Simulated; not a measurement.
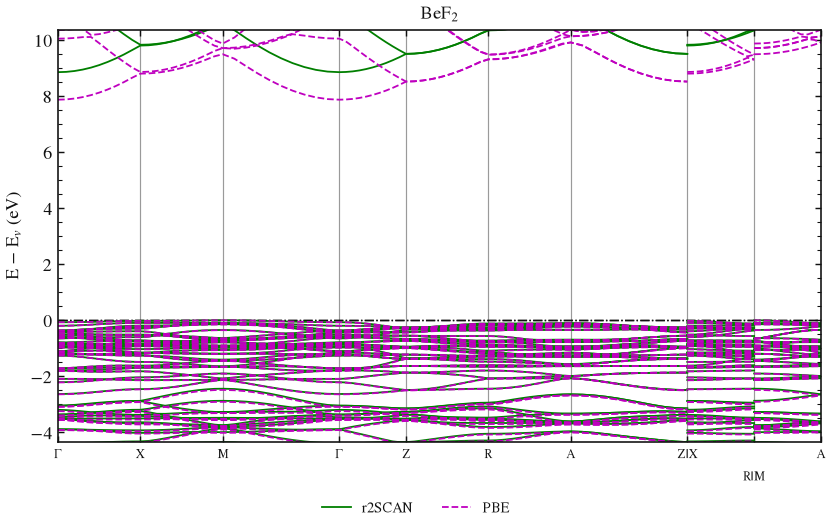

Band structures of BeF2, space group P4_2/mmc, 24 atoms in the cell, by two methods on the same cell. Each is counted from its own valence-band top.

What changes from one method to the other?

r2SCAN gives a gap of 8.85 eV along the path and PBE gives a gap of 7.87 eV along the path. Over the top 3 filled bands the two differ by 0.00 eV on average.

Settings. r2SCAN: DFT r2SCAN, scalar-relativistic, plane waves, PAW, no spin polarisation, 4×4×4 k mesh, 500 eV cutoff. PBE: DFT PBE, scalar-relativistic, plane waves, PAW, no spin polarisation, 4×4×4 k mesh, 420 eV cutoff, Gaussian smearing of 0.02 eV.

The structure is an invented one, so it need not be a known or stable phase.

Wall times with 24 atoms in the input: PBE single point, 7 min; r2SCAN single point, 11 min. They ran on one thread of Arm Neoverse V1. This isn't a like-for-like benchmark. The hosts were shared, so the times are rough. The program was a development build.
